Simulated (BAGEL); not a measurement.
# C3H3N (acrylonitrile): B3LYP/6-31G(d) (density fitting with cc-pvqz-jkfit, spherical functions)

What is the energy change on altering one bond length of C3H3N (acrylonitrile) at B3LYP/6-31G* (density fitting with cc-pvqz-jkfit, spherical functions)? 

The calculation is run with BAGEL 1.2.2.

1 further run of the same task is left out (set aside as unsound or not needed). Runs told in other sessions of the task aren't counted.

**Experimental background.**

From NIST CCCBDB, for the gas: dipole moment 3.87 D.

The results are compared with them further down.

## Step 1: The structure to begin with

C3H3N has 7 atoms, charge 0, and is taken as a singlet. As SMILES, `C=CC#N`. The coordinates come from a PBE0-D4/def2-TZVP relaxation.

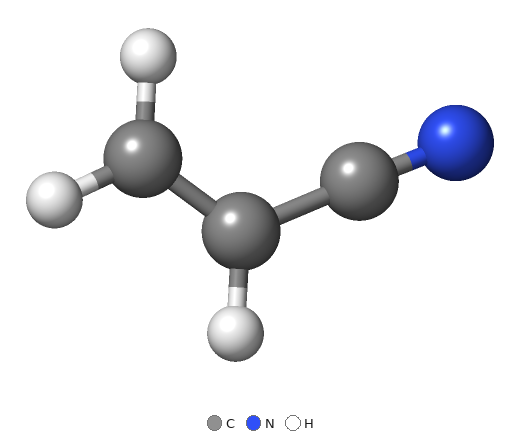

Viewed from a chosen angle; carbon grey, nitrogen blue, hydrogen white.

## Step 2: A single-point energy at B3LYP/6-31G(d) (density fitting with cc-pvqz-jkfit, spherical functions)

dft.json

```json
{ "bagel" : [

{
  "title" : "molecule",
  "basis" : "6-31gs.json",
  "df_basis" : "cc-pvqz-jkfit",
  "angstrom" : "true",
  "geometry" : [
    { "atom" : "C", "xyz" : [   -0.540840,    0.829550,   -0.350560 ] },
    { "atom" : "C", "xyz" : [    0.371580,    0.105220,    0.289410 ] },
    { "atom" : "C", "xyz" : [    0.413320,   -1.315880,    0.218830 ] },
    { "atom" : "N", "xyz" : [    0.465120,   -2.465750,    0.175380 ] },
    { "atom" : "H", "xyz" : [   -1.304630,    0.366690,   -0.963300 ] },
    { "atom" : "H", "xyz" : [   -0.540500,    1.909410,   -0.272510 ] },
    { "atom" : "H", "xyz" : [    1.135950,    0.570750,    0.902750 ] }
  ]
},
{ "title" : "ks", "xc_func" : "b3lyp" },
{ "title" : "print", "file" : "orbitals.molden", "orbitals" : "true" }

]}
```

The basis set 6-31G* is read from a file made from the Basis Set Exchange's data (not shown).

Launch:

```console
$ BAGEL_NUM_THREADS=1 BAGEL dft.json > dft.out
```

Log:

```text
* using 1 threads per process

  ===============================================================
  ===============================================================

  *** Geometry ***

  { "atom" : "C", "xyz" : [     -1.022039,      1.567622,     -0.662462 ] },
  { "atom" : "C", "xyz" : [      0.702184,      0.198837,      0.546906 ] },
  { "atom" : "C", "xyz" : [      0.781062,     -2.486653,      0.413529 ] },
  { "atom" : "N", "xyz" : [      0.878949,     -4.659592,      0.331420 ] },
  { "atom" : "H", "xyz" : [     -2.465393,      0.692944,     -1.820373 ] },
  { "atom" : "H", "xyz" : [     -1.021397,      3.608262,     -0.514969 ] },
  { "atom" : "H", "xyz" : [      2.146634,      1.078561,      1.705950 ] },

  Number of auxiliary basis functions:      577

  Since a DF basis is specified, we compute 2- and 3-index integrals:
    o Being stored without compression. Storage requirement is 0.018 GB

  Number of basis functions:       62
  Number of electrons      :       28

    * METHOD: MOLECULE                             0.31

  *** Kohn-Sham DFT ***

    * Removing 11920 points whose weight is below 1.00e-10
    * Grid points: 92422

  === Nuclear Repulsion ===
    90.5293706543

       - DIIS with orbital gradients will be used.

  === KS iteration (b3lyp / 6-31gs.json) ===
      0       -141.98665202          0.17630708           0.23
      1       -122.45889122          0.17011549           0.21
      2       -122.36282915          0.21344307           0.21
      3       -157.81045121          0.13187022           0.21
      4       -165.97908184          0.11071431           0.21
      5       -170.75529603          0.01827262           0.21
      6       -170.80434175          0.00964806           0.21
      7       -170.82137335          0.00449863           0.20
      8       -170.82517780          0.00232786           0.21
      9       -170.82492980          0.00259351           0.21
     10       -170.82670521          0.00025912           0.21
     11       -170.82672450          0.00005694           0.21
     12       -170.82672546          0.00000708           0.21
     13       -170.82672547          0.00000496           0.20
     14       -170.82672547          0.00000209           0.20
     15       -170.82672547          0.00000101           0.20
     16       -170.82672547          0.00000012           0.21
     17       -170.82672547          0.00000004           0.21
     18       -170.82672547          0.00000001           0.21
     19       -170.82672547          0.00000001           0.21
     20       -170.82672547          0.00000000           0.21
    * SCF iteration converged.

    * Permanent dipole moment:
           (    0.174957,    -1.505338,     0.024383) a.u.

    * METHOD: KS                                   4.79

    * METHOD: PRINT                                0.01

  ===============================================================
```

Run time: 5.4 s. Hardware: 1 thread of Arm Neoverse V1, shared host; peak memory 0.28 GiB.

## Step 3: The distorted shape, same level

input.json

```json
{ "bagel" : [

{
  "title" : "molecule",
  "basis" : "6-31gs.json",
  "df_basis" : "cc-pvqz-jkfit",
  "angstrom" : "true",
  "geometry" : [
    { "atom" : "C", "xyz" : [   -0.814541,    1.046829,   -0.542533 ] },
    { "atom" : "C", "xyz" : [    0.371580,    0.105220,    0.289410 ] },
    { "atom" : "C", "xyz" : [    0.413320,   -1.315880,    0.218830 ] },
    { "atom" : "N", "xyz" : [    0.465120,   -2.465750,    0.175380 ] },
    { "atom" : "H", "xyz" : [   -1.578331,    0.583969,   -1.155273 ] },
    { "atom" : "H", "xyz" : [   -0.814201,    2.126689,   -0.464483 ] },
    { "atom" : "H", "xyz" : [    1.135950,    0.570750,    0.902750 ] }
  ]
},
{ "title" : "ks", "xc_func" : "b3lyp" },
{ "title" : "print", "file" : "orbitals.molden", "orbitals" : "true" }

]}
```

The basis set 6-31G* is read from a file made from the Basis Set Exchange's data (not shown).

Launch:

```console
$ BAGEL_NUM_THREADS=1 BAGEL input.json > input.out
```

Log:

```text
* using 1 threads per process

  ===============================================================
  ===============================================================

  *** Geometry ***

  { "atom" : "C", "xyz" : [     -1.539259,      1.978220,     -1.025239 ] },
  { "atom" : "C", "xyz" : [      0.702184,      0.198837,      0.546906 ] },
  { "atom" : "C", "xyz" : [      0.781062,     -2.486653,      0.413529 ] },
  { "atom" : "N", "xyz" : [      0.878949,     -4.659592,      0.331420 ] },
  { "atom" : "H", "xyz" : [     -2.982613,      1.103541,     -2.183150 ] },
  { "atom" : "H", "xyz" : [     -1.538617,      4.018860,     -0.877746 ] },
  { "atom" : "H", "xyz" : [      2.146634,      1.078561,      1.705950 ] },

  Number of auxiliary basis functions:      577

  Since a DF basis is specified, we compute 2- and 3-index integrals:
    o Being stored without compression. Storage requirement is 0.018 GB

  Number of basis functions:       62
  Number of electrons      :       28

    * METHOD: MOLECULE                             0.31

  *** Kohn-Sham DFT ***

    * Removing 11159 points whose weight is below 1.00e-10
    * Grid points: 93183

  === Nuclear Repulsion ===
    84.5786122449

       - DIIS with orbital gradients will be used.

  === KS iteration (b3lyp / 6-31gs.json) ===
      0       -137.80089816          0.16601685           0.22
      1       -113.40903684          0.15364408           0.22
      2       -130.79494826          0.21186627           0.22
      3       -155.04076020          0.12326925           0.21
      4       -166.03156633          0.08366528           0.21
      5       -170.17944051          0.04060839           0.21
      6       -169.05329808          0.07216290           0.21
      7       -170.06138233          0.04283060           0.21
      8       -170.72606176          0.00640101           0.21
      9       -170.73872689          0.00168058           0.21
     10       -170.73926379          0.00108514           0.21
     11       -170.73955319          0.00032054           0.22
     12       -170.73957788          0.00009065           0.21
     13       -170.73957950          0.00003078           0.23
     14       -170.73957979          0.00000940           0.23
     15       -170.73957981          0.00000309           0.24
     16       -170.73957981          0.00000189           0.21
     17       -170.73957981          0.00000077           0.21
     18       -170.73957981          0.00000019           0.21
     19       -170.73957981          0.00000025           0.21
     20       -170.73957981          0.00000004           0.21
     21       -170.73957981          0.00000002           0.21
     22       -170.73957981          0.00000001           0.21
    * SCF iteration converged.

    * Permanent dipole moment:
           (    0.262392,    -1.555950,     0.087056) a.u.

    * METHOD: KS                                   5.35

    * METHOD: PRINT                                0.01

  ===============================================================
```

Wall time 6 s (1 thread of Arm Neoverse V1, shared host); peak memory 0.28 GiB.

## Step 4: Summary of results

Level: B3LYP/6-31G* (density fitting with cc-pvqz-jkfit, spherical functions).

| quantity | value |
| --- | --- |
| first shape: total energy | -170.82673 Eh |
| first shape: dipole moment | 3.85 D |
| first shape: HOMO energy | -7.90 eV |
| first shape: LUMO energy | -1.46 eV |
| first shape: HOMO–LUMO gap | 6.44 eV |
| distorted shape: total energy | -170.73958 Eh |
| distorted shape: dipole moment | 4.02 D |
| distorted shape: HOMO energy | -6.87 eV |
| distorted shape: LUMO energy | -2.93 eV |
| distorted shape: HOMO–LUMO gap | 3.94 eV |
| energy change with the C1–C2 bond stretched from 1.329 to 1.728 Å | 2.371 eV |

What this shows: With the C1–C2 bond stretched from 1.329 to 1.728 Å the energy rises by 2.37 eV (229 kJ/mol). The first shape isn't relaxed at this level, so the change isn't measured from a minimum. Experiment gives 3.87 D for the dipole moment (NIST CCCBDB), so the computed value is 0.02 D (0.5 %) too low.
